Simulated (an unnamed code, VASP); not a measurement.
# Cross-check of Te2Mo between VASP and the unnamed code

Wanted: the spread between two codes on one cell, functional and k mesh. The cell comes out of the VASP series on this material, whose earlier steps may have relaxed, scaled or displaced it; both programs get it as it stands.

Main program and level: unnamed code; plane waves, with VASP 6.6.1 beside it; band structure at LDA, spin-orbit coupling, single point at LDA, spin-orbit coupling and band structure at LDA.

## 1. The starting structure

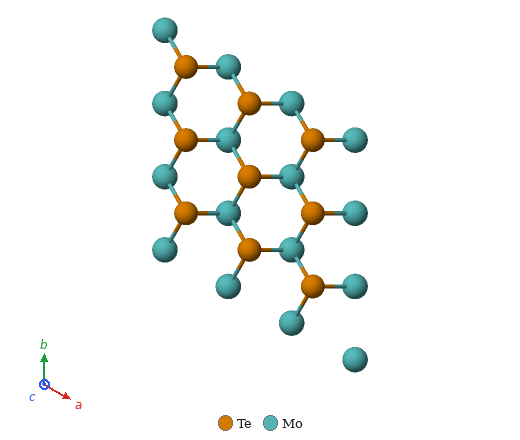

The cell as given, from above (tellurium orange, molybdenum teal). 3×3×1 cells are drawn. Bonds to atoms that aren't drawn are left out. Some periodic images of atoms are drawn too.

Coordinates:

```cif
data_structure
_symmetry_space_group_name_H-M 'P-6m2'
_symmetry_Int_Tables_number 187
_cell_length_a 3.5602
_cell_length_b 3.5602
_cell_length_c 17.5241
_cell_angle_alpha 90.000
_cell_angle_beta 90.000
_cell_angle_gamma 120.000
_cell_volume 192.36
loop_
_atom_site_label
_atom_site_type_symbol
_atom_site_symmetry_multiplicity
_atom_site_Wyckoff_symbol
_atom_site_fract_x
_atom_site_fract_y
_atom_site_fract_z
_atom_site_occupancy
Te1 Te 2 h 0.33333 0.66667 0.89936 1
Mo1 Mo 1 a 0.00000 0.00000 0.00000 1
```

## 2. VASP: band structure, LDA, spin-orbit coupling

The same path points are solved in both programs, so levels can be compared one by one.

Lines of VASP's logs that name or quote its potential files are left out.

Input file INCAR:

```
SYSTEM = Te2Mo
PREC = Accurate
ENCUT = 400
EDIFF = 1E-06
NELM = 100
ISMEAR = 0
SIGMA = 0.02
LREAL = .FALSE.
ALGO = Normal
GGA = CA
LNONCOLLINEAR = .TRUE.
MAGMOM = 0 0 0 0 0 0 0 0 0
NBANDS = 38
GGA_COMPAT = .FALSE.
LASPH = .TRUE.
LSORBIT = .TRUE.
LMAXMIX = 4
LORBIT = 11
LWAVE = .FALSE.
LCHARG = .FALSE.
KPAR = 4
ISIF = 2
```

Input file POSCAR:

```
Te2Mo
1.0
    3.5602327790      0.0000000000      0.0000000000
   -1.7801163900      3.0832520300      0.0000000000
    0.0000000000      0.0000000000     17.5240580000
Te Mo
2 1
Direct
    0.3333333330      0.6666666670      0.8993648990
    0.3333333330      0.6666666670      0.1006351010
    0.0000000000      0.0000000000      0.0000000000
```

Input file KPOINTS:

```
Automatic mesh
0
Gamma
10 10 2
0 0 0
```

Input file KPOINTS_OPT:

```
Line mode
16
Line-mode
Reciprocal
  0.00000000   0.00000000   0.00000000 GAMMA
  0.50000000   0.00000000   0.00000000 M

  0.50000000   0.00000000   0.00000000 M
  0.33333333   0.33333333   0.00000000 K

  0.33333333   0.33333333   0.00000000 K
  0.00000000   0.00000000   0.00000000 GAMMA

  0.00000000   0.00000000   0.00000000 GAMMA
  0.00000000   0.00000000   0.50000000 A

  0.00000000   0.00000000   0.50000000 A
  0.50000000   0.00000000   0.50000000 L

  0.50000000   0.00000000   0.50000000 L
  0.33333333   0.33333333   0.50000000 H

  0.33333333   0.33333333   0.50000000 H
  0.00000000   0.00000000   0.50000000 A

  0.50000000   0.00000000   0.50000000 L
  0.50000000   0.00000000   0.00000000 M

  0.33333333   0.33333333   0.00000000 K
  0.33333333   0.33333333   0.50000000 H
```

PAW data sets: Te and Mo_sv (LDA family, release 64).

Run with:

```bash
$ mpirun -np 4 vasp_ncl
```

Numbers of over 12 decimals in the logs are rounded to 6 here.

What it wrote:

```text
[banner, memory and clock lines left out]
running    4 mpi-ranks, on    1 nodes
 distrk:  each k-point on    1 cores,    4 groups
 distr:  one band on    1 cores,    1 groups

 POSCAR found type information on POSCAR TeMo
 POSCAR found :  2 types and       3 ions
 LDA part: xc-table for (Slater(with rela. corr.)+CA(PZ))
 , standard interpolation
 POSCAR, INCAR and KPOINTS ok, starting setup
 FFT: planning ... GRIDC
 FFT: planning ... GRID_SOFT
 FFT: planning ... GRID
 WAVECAR not read
 entering main loop
       N       E                     dE             d eps       ncg     rms          rms(c)
DAV:   1     0.161500970859E+03    0.16150E+03   -0.10398E+04  4112   0.896E+02
DAV:   2    -0.939198924165E+01   -0.17089E+03   -0.16467E+03  4302   0.236E+02
DAV:   3    -0.211071499631E+02   -0.11715E+02   -0.11539E+02  4332   0.539E+01
DAV:   4    -0.214519187082E+02   -0.34477E+00   -0.34401E+00  4344   0.934E+00
DAV:   5    -0.214588050723E+02   -0.68864E-02   -0.68853E-02  4408   0.151E+00    0.163E+01
DAV:   6    -0.210191513938E+02    0.43965E+00   -0.28215E+00  3674   0.133E+01    0.659E+00
DAV:   7    -0.209068711025E+02    0.11228E+00   -0.17926E+00  3658   0.103E+01    0.494E+00
DAV:   8    -0.207380806371E+02    0.16879E+00   -0.34634E-01  3718   0.491E+00    0.186E+00
DAV:   9    -0.207350002475E+02    0.30804E-02   -0.42666E-02  3938   0.113E+00    0.608E-01
DAV:  10    -0.207336675647E+02    0.13327E-02   -0.18653E-03  4438   0.266E-01    0.318E-01
DAV:  11    -0.207335014878E+02    0.16608E-03   -0.40589E-04  3790   0.151E-01    0.176E-01
DAV:  12    -0.207335783633E+02   -0.76876E-04   -0.82133E-04  3854   0.212E-01    0.627E-02
DAV:  13    -0.207336828463E+02   -0.10448E-03   -0.14346E-04  3620   0.104E-01    0.182E-02
DAV:  14    -0.207338242550E+02   -0.14141E-03   -0.61445E-05  3500   0.322E-02    0.155E-02
DAV:  15    -0.207339279884E+02   -0.10373E-03   -0.78990E-05  3144   0.294E-02    0.169E-02
DAV:  16    -0.207339619023E+02   -0.33914E-04   -0.59288E-06  3646   0.893E-03    0.113E-02
DAV:  17    -0.207340227887E+02   -0.60886E-04   -0.93798E-06  3262   0.981E-03    0.564E-03
DAV:  18    -0.207340400113E+02   -0.17223E-04   -0.51085E-07  3118   0.356E-03    0.201E-03
DAV:  19    -0.207340840906E+02   -0.44079E-04   -0.15907E-06  3030   0.443E-03    0.245E-03
DAV:  20    -0.207341104469E+02   -0.26356E-04   -0.10510E-06  3048   0.286E-03    0.141E-03
DAV:  21    -0.207341237758E+02   -0.13329E-04   -0.44656E-07  2656   0.196E-03    0.971E-04
DAV:  22    -0.207341251433E+02   -0.13674E-05   -0.24917E-08  2540   0.576E-04    0.404E-04
DAV:  23    -0.207341263761E+02   -0.12329E-05   -0.29077E-08  2308   0.476E-04    0.171E-04
DAV:  24    -0.207341270391E+02   -0.66295E-06   -0.24367E-08  2380   0.398E-04
   1 F= -.20734127E+02 E0= -.20734127E+02  d E =-.602298E-18  mag=     0.0000    -0.0000     0.0000
 Start KPOINTS_OPT (optional k-point list driver)
k-point batch [1-44\144]
       N       E                     dE             ncg
DAV:   1    -0.100815606511E+05   -0.34624E+05     4104
DAV:   2    -0.175019737267E+05   -0.74204E+04     4356
DAV:   3    -0.180119210772E+05   -0.50995E+03     4314
DAV:   4    -0.180266704020E+05   -0.14749E+02     4302
DAV:   5    -0.180269697430E+05   -0.29934E+00     4238
DAV:   6    -0.180269793010E+05   -0.95580E-02     4348
DAV:   7    -0.180269796541E+05   -0.35310E-03     4330
DAV:   8    -0.180269796694E+05   -0.15304E-04     3392
DAV:   9    -0.180269796703E+05   -0.90851E-06     2420
[...]
k-point batch [133-144\144]
       N       E                     dE             ncg
DAV:   1     0.158617912299E+05   -0.12993E+05     1144
DAV:   2     0.140017047056E+05   -0.18601E+04     1232
DAV:   3     0.138814673999E+05   -0.12024E+03     1170
DAV:   4     0.138781738181E+05   -0.32936E+01     1110
DAV:   5     0.138781123090E+05   -0.61509E-01     1080
DAV:   6     0.138781100862E+05   -0.22228E-02     1130
DAV:   7     0.138781099983E+05   -0.87892E-04     1080
DAV:   8     0.138781099933E+05   -0.50460E-05      770
DAV:   9     0.138781099930E+05   -0.30396E-06      554
```

OUTCAR, selected parts (step 2):

```text
ion  position               nearest neighbor table
   1  0.333  0.667  0.899-   3 2.71   3 2.71   3 2.71   2 3.53
   2  0.333  0.667  0.101-   3 2.71   3 2.71   3 2.71   1 3.53
   3  0.000  0.000  0.000-   1 2.71   2 2.71   1 2.71   2 2.71   1 2.71   2 2.71

  LATTYP: Found a hexagonal cell.
 ALAT       =     3.5602327790
 C/A-ratio  =     4.9221663548

 Subroutine GETGRP returns: Found 12 space group operations
 (whereof 12 operations were pure point group operations)

The static configuration has the point symmetry D_3h.

 Found     44 irreducible k-points:

   k-points           NKPTS =     44   k-points in BZ     NKDIM =     44   number of bands    NBANDS=     38

   dimension x,y,z NGX =    24 NGY =   24 NGZ =  120
   dimension x,y,z NGXF=    48 NGYF=   48 NGZF=  240

   ENCUT  =  400.0 eV  29.40 Ry    5.42 a.u.   5.81  5.81 28.58*2*pi/ulx,y,z

   NELECT =      26.0000    total number of electrons

 k-points in reciprocal lattice and weights: Automatic mesh
   0.00000000  0.00000000  0.00000000       0.005
   0.10000000 -0.00000000  0.00000000       0.015
  -0.10000000  0.00000000  0.00000000       0.015
   0.20000000 -0.00000000  0.00000000       0.015
  -0.20000000  0.00000000  0.00000000       0.015
   0.30000000  0.00000000  0.00000000       0.015
  -0.30000000  0.00000000  0.00000000       0.015
   0.40000000 -0.00000000  0.00000000       0.015
  -0.40000000  0.00000000  0.00000000       0.015
[...]
0.40000000  0.20000000  0.50000000       0.030
   0.30000000  0.30000000  0.50000000       0.030

 average (electrostatic) potential at core
       1 -94.8587       2 -94.8587       3 -81.5103

 E-fermi :  -0.0258

 k-point     1 :       0.0000    0.0000    0.0000
  band No.  band energies     occupation
    ...
     22      -1.2752      1.00000
     23      -0.9816      1.00000
     24      -0.9816      1.00000
     25      -0.4297      1.00000
     26      -0.4297      1.00000
     27       2.6181      0.00000
     28       2.6181      0.00000
     29       2.9825      0.00000
     30       2.9825      0.00000
     31       3.2520      0.00000
    ...

 k-point     2 :       0.1000   -0.0000    0.0000
  band No.  band energies     occupation
    ...
     22      -1.3319      1.00000
     23      -0.8742      1.00000
     24      -0.8742      1.00000
     25      -0.4523      1.00000
     26      -0.4523      1.00000
     27       2.3474      0.00000
     28       2.3474      0.00000
     29       2.4733      0.00000
     30       2.4733      0.00000
     31       3.0710      0.00000
    ...

 k-point     3 :      -0.1000    0.0000    0.0000
  band No.  band energies     occupation
    ...
     22      -1.3319      1.00000
     23      -0.8742      1.00000
     24      -0.8742      1.00000
     25      -0.4523      1.00000
     26      -0.4523      1.00000
     27       2.3474      0.00000
     28       2.3474      0.00000
     29       2.4733      0.00000
     30       2.4733      0.00000
     31       3.0710      0.00000
    ...

  Total       -1.9107193     -1.9107193     -0.0398921      0.0000000     -0.0000000     -0.0000000
  in kB      -15.9142207    -15.9142207     -0.3322580      0.0000000     -0.0000000     -0.0000000
  external PRESSURE =     -10.7202331 kB  Pullay stress =       0.0000000 kB

  energy-cutoff  :      400.00
  volume of cell :      192.36
      direct lattice vectors                 reciprocal lattice vectors
     3.560232779  0.000000000  0.000000000     0.280880510  0.162166438  0.000000000
    -1.780116390  3.083252030  0.000000000     0.000000000  0.324332877  0.000000000
     0.000000000  0.000000000 17.524058000     0.000000000  0.000000000  0.057064408

 POSITION                                       TOTAL-FORCE (eV/Angst)
 -----------------------------------------------------------------------------------
     -0.00000      2.05550     15.76052         0.000000     -0.000000     -0.013525
     -0.00000      2.05550      1.76354         0.000000     -0.000000      0.013525
      0.00000      0.00000      0.00000        -0.000000      0.000000      0.000000
 -----------------------------------------------------------------------------------
    total drift:                                0.000001     -0.000001      0.000000

  FREE ENERGIE OF THE ION-ELECTRON SYSTEM (eV)
  ---------------------------------------------------
  free  energy   TOTEN  =       -20.7341270391 eV

  energy  without entropy=      -20.7341270391  energy(sigma->0) =      -20.73412704

 Spin-Orbit-Coupling matrix elements
 Ion:    1  E_soc:     -0.2088140
 Ion:    2  E_soc:     -0.2088140
 Ion:    3  E_soc:     -0.2126836

 total charge
# of ion       s       p       d       tot
------------------------------------------
    1        1.388   1.995   0.064   3.448
    2        1.388   1.995   0.064   3.448
    3        2.261   6.151   4.011  12.423
--------------------------------------------------
tot          5.037  10.141   4.140  19.318

 magnetization (x)
# of ion       s       p       d       tot
------------------------------------------
    1       -0.000  -0.000   0.000  -0.000
    2        0.000   0.000   0.000   0.000
    3        0.000  -0.000  -0.000  -0.000
--------------------------------------------------
tot         -0.000  -0.000  -0.000  -0.000

 magnetization (y)
# of ion       s       p       d       tot
------------------------------------------
    1        0.000   0.000   0.000   0.000
    2        0.000   0.000   0.000   0.000
    3       -0.000   0.000   0.000  -0.000
--------------------------------------------------
tot         -0.000   0.000   0.000   0.000

 magnetization (z)
# of ion       s       p       d       tot
------------------------------------------
    1       -0.000  -0.000   0.000  -0.000
    2        0.000  -0.000   0.000  -0.000
    3       -0.000   0.000   0.000   0.000
--------------------------------------------------
tot         -0.000  -0.000   0.000  -0.000

[... 3 further parts left out ...]
```

The run ends at a pressure of -1.07 GPa, with forces up to 0.014 eV/Å.

(Part 1 of 3 ends here.)

[Lines on the potential files, build, host, timing and source positions are cut from VASP's logs without a mark.]

[Logs are printed without paths, hosts, clocks, repeated set-up lines and the standing remarks that a program may print on its own settings, such as how far it seeks lower states.]

[Hosts, paths, dates, database ids (printed as entryN), source tags and the programs' standing remarks are cut or masked in the printed files.]
